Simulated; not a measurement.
# LiF: a jump into a vacancy on the Li sites

Aim: for LiF, estimate the barrier for vacancy migration on the Li sites.

Method: DFT PBE, scalar-relativistic, plane waves, PAW.

2 further runs of the same task are left out: 2 set aside as unsound or not needed.

### Step 1. The system as given

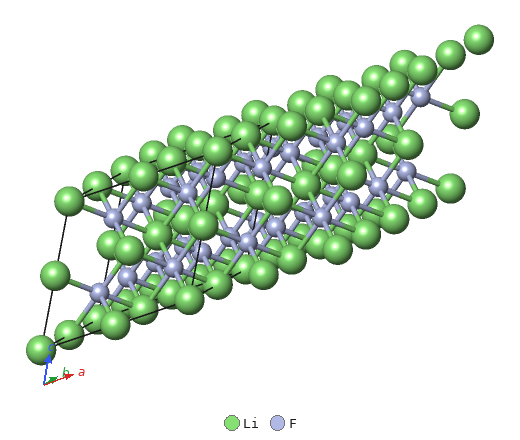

The starting structure, seen slightly off an axis (lithium green, fluorine light blue). 2×2×1 cells are drawn. Atoms on the faces are drawn again on the opposite ones.

The input asks for a charge of -1 e on the cell.

Coordinates:

```cif
data_structure
_symmetry_space_group_name_H-M 'P 1'
_symmetry_Int_Tables_number 1
_cell_length_a 5.7517
_cell_length_b 5.7517
_cell_length_c 5.7517
_cell_angle_alpha 60.000
_cell_angle_beta 60.000
_cell_angle_gamma 60.000
_cell_volume 134.55
loop_
_atom_site_label
_atom_site_type_symbol
_atom_site_fract_x
_atom_site_fract_y
_atom_site_fract_z
_atom_site_occupancy
Li1 Li 0.00000 0.00000 0.50000 1
Li2 Li 0.50000 0.50000 0.50000 1
Li3 Li 0.50000 0.00000 0.50000 1
Li4 Li 0.00000 0.50000 0.00000 1
Li5 Li 0.00000 0.00000 0.00000 1
Li6 Li 0.50000 0.50000 0.00000 1
Li7 Li 0.50000 0.00000 0.00000 1
F1 F 0.75000 0.75000 0.25000 1
F2 F 0.75000 0.25000 0.25000 1
F3 F 0.25000 0.75000 0.25000 1
F4 F 0.25000 0.25000 0.25000 1
F5 F 0.75000 0.75000 0.75000 1
F6 F 0.75000 0.25000 0.75000 1
F7 F 0.25000 0.75000 0.75000 1
F8 F 0.25000 0.25000 0.75000 1
```

It is built from the cell relaxed beforehand with the same method (8.41 Å³/atom).

### Step 2. The vacancy and the jump

The supercell lacks one Li atom, at fractional position (0.000, 0.500, 0.500), and holds 15 atoms and a charge of -1 e on a uniform background. Atom 1 (Li), 2.88 Å away, is to jump into the empty site. The cell is fixed.

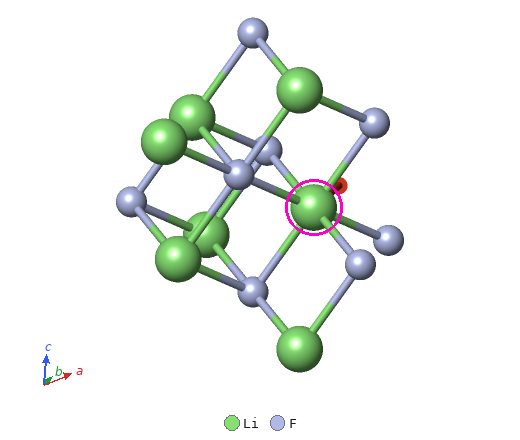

The start: atom 1 is ringed, and the arrow points to the vacancy. Each atom of the cell is drawn once, at one copy chosen for all pictures, so bonds across the cell's faces may be missing.

### Step 3. Relaxing around the vacancy

input.yaml reads:

```yaml
crystal:
  lattice:
    - [4.0670678689, 0.0, 4.0670678689]
    - [0.0, -4.0670678689, 4.0670678689]
    - [4.0670678689, -4.0670678689, 0.0]
  atoms:
    - { symbol: Li, position: [0.0, 0.0, 0.5] }
    - { symbol: Li, position: [0.5, 0.5, 0.5] }
    - { symbol: Li, position: [0.5, 0.0, 0.5] }
    - { symbol: Li, position: [0.0, 0.5, 1.0] }
    - { symbol: Li, position: [0.0, 0.0, 1.0] }
    - { symbol: Li, position: [0.5, 0.5, 1.0] }
    - { symbol: Li, position: [0.5, 0.0, 1.0] }
    - { symbol: F, position: [0.75, 0.75, 0.25] }
    - { symbol: F, position: [0.75, 0.25, 0.25] }
    - { symbol: F, position: [0.25, 0.75, 0.25] }
    - { symbol: F, position: [0.25, 0.25, 0.25] }
    - { symbol: F, position: [0.75, 0.75, 0.75] }
    - { symbol: F, position: [0.75, 0.25, 0.75] }
    - { symbol: F, position: [0.25, 0.75, 0.75] }
    - { symbol: F, position: [0.25, 0.25, 0.75] }
total_charge: -1
basis:
  ecutwfc: 420
kpoints:
  mp_grid: { grid: [4, 4, 4] }
hamiltonian:
  xc: pbe
scf:
  occupations: { method: gaussian, width: 0.05 }
output:
  forces: true
  stress: true
  eigenvalues: true
  write_density: true
  write_potential: true
  elf: true
  volumetric_format: npy
relax:
  adjacent_minimum: "off"
  f_tol: 0.02
  max_steps: 50
```

Run with:

```
$ dft run input.yaml --threads 4 --pin off --max-ram 9216MiB --backend cpu --events-out ev --progress --plain --runs-dir out
```

Log (excerpt; [...] marks lines left out):

```text
Warning: output.stress: scf.convergence.dr2_threshold = 1e-7 eV (the SCF's general default) is looser than the 1.5e-9 eV advised for a printed stress (1e-10 eV for each atom of the cell: 15). What an SCF threshold leaves in a stress goes as its square root, and in the free energy as the [...]
Warning: RAYON_NUM_THREADS=4 ignored (pool sized by the plan → 4); use --threads N
[...]
Pseudopotentials: kind: paw
Pseudopotential: Li, paw, valence charge 3, recommended cutoff 420 eV (normal), Li.paw
Pseudopotential: F, paw, valence charge 7, recommended cutoff 420 eV (normal), F.paw
Functional definition: PBE
[...]
Crystal: 15 atoms, lattice volume = 134.547 Å³
Basis set: ecut = 420 eV, 2685 PW (Γ), exchange–correlation on 80×80×80 points (8 copies of the dense FFT grid, shifted against one another)
[...]
  atoms:
    - { symbol: Li, position: [4.275037475142609e-37, 4.275037475142609e-37, 0.5] }
    - { symbol: Li, position: [0.5, 0.5, 0.5] }
    - { symbol: Li, position: [0.5, 0.0, 0.5] }
    - { symbol: Li, position: [0.0, 0.5, 1.0] }
    - { symbol: Li, position: [1.8678625276007702e-35, 1.8678625276007702e-35, 1.0] }
    - { symbol: Li, position: [0.5, 0.5, 1.0] }
    - { symbol: Li, position: [0.5, 0.0, 1.0] }
    - { symbol: F, position: [0.740370187408724, 0.759629812591276, 0.24037018740872396] }
    - { symbol: F, position: [0.75, 0.25, 0.25] }
    - { symbol: F, position: [0.25962981259127615, 0.7596298125912762, 0.24037018740872385] }
    - { symbol: F, position: [0.25962981259127615, 0.24037018740872385, 0.24037018740872385] }
    - { symbol: F, position: [0.7403701874087238, 0.7596298125912762, 0.7596298125912762] }
    - { symbol: F, position: [0.740370187408724, 0.24037018740872396, 0.759629812591276] }
    - { symbol: F, position: [0.25, 0.75, 0.75] }
    - { symbol: F, position: [0.25962981259127615, 0.24037018740872385, 0.7596298125912762] }
```

Wall time 3.4 s (4 threads of an x86-64 CPU, shared host); peak memory 0.63 GiB.

Relaxation path:

```
step  E - E(step 1) (eV/cell)  largest force component (eV/Å)
   1                   0.0000                          0.7134
   2                  -0.1661                          0.1340
   3                  -0.1719                          0.0051
   4                  -0.1719                          0.0051
```

Step 1 is the start.

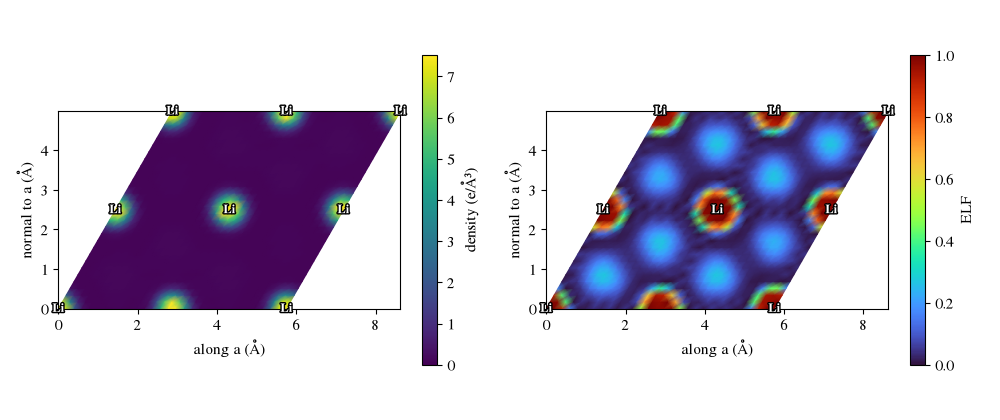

Density (left) and ELF (right) in a lattice plane of the grid's cell (edges 5.75 and 5.75 Å, at 0.000 of the third edge), which holds Li. Only atoms in the plane are labelled; the density scale stops at 7.52 e/Å³. Both are smooth fields of the valence electrons: close to the nuclei they are not physical.

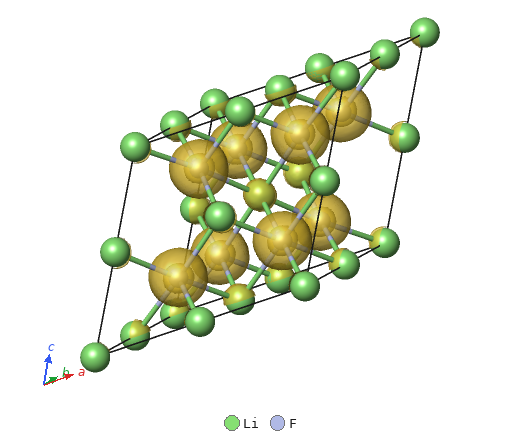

Surface of ELF = 0.76, drawn in one cell.

Maxima of ELF outside the ion cores: 0.82 in the shell around F, 0.6 Å from F.

[end of part 1 of 3]
